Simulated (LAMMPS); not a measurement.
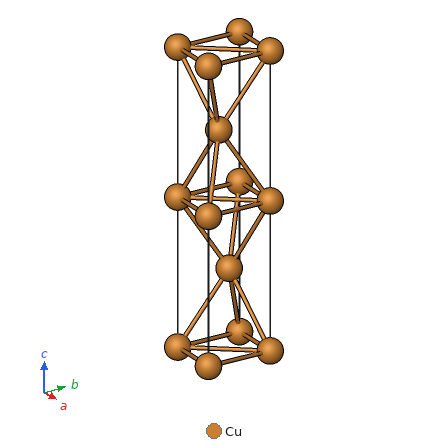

System: Cu, space group P6_3/mmc (No. 194). The picture shows the conventional cell.

Starting cell:
```yaml
crystal:
  lattice:
    - [2.53076, 0.00000, 0.00000]
    - [-1.26538, 2.19171, 0.00000]
    - [0.00000, 0.00000, 8.26182]
  atoms:
    - { symbol: Cu, position: [0.66667, 0.33333, 0.75000] }
    - { symbol: Cu, position: [0.00000, 0.00000, 0.50000] }
    - { symbol: Cu, position: [0.33333, 0.66667, 0.25000] }
    - { symbol: Cu, position: [0.00000, 0.00000, 0.00000] }
```

Calculation (LAMMPS 22 Jul 2025 update 4): interatomic potential or force field; energies at scaled volumes of the given cell, shape and fractions fixed unless a setting frees them, counted from the fit's minimum, third-order Birch-Murnaghan fit.

```tsv
setting	value
method	EAM
potentials	Cu_zhou.eam.alloy
```

Describe the result: the energy against volume. The volume takes the values 10.77, 11.00, 11.23, 11.46, 11.69, 11.91, 12.14 Å³/atom.

A third-order Birch–Murnaghan fit gives V0 = 11.77 Å³/atom, B0 = 128 GPa and B′ = 5.5. The energy is 40.91 meV/atom at volume 10.77 Å³/atom and 4.50 meV/atom at 12.14 Å³/atom; the lowest computed point is at volume 11.69 Å³/atom (0.23 meV/atom).

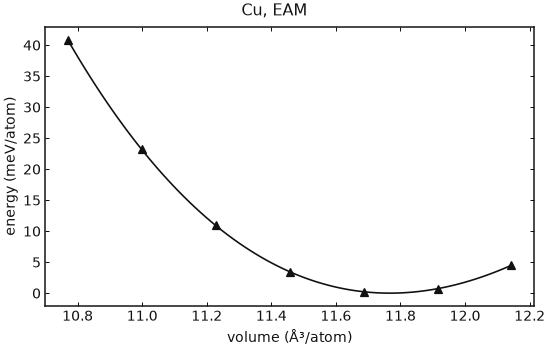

Caveats: shape and atomic fractions are frozen while scaling, which makes layered, chain and framework solids too stiff.

Time and hardware: the LAMMPS run behind this took 0.13 s on one thread of Arm Neoverse V1. The command was `lmp -in in.lammps -log none -nocite`. The host was shared with other jobs.
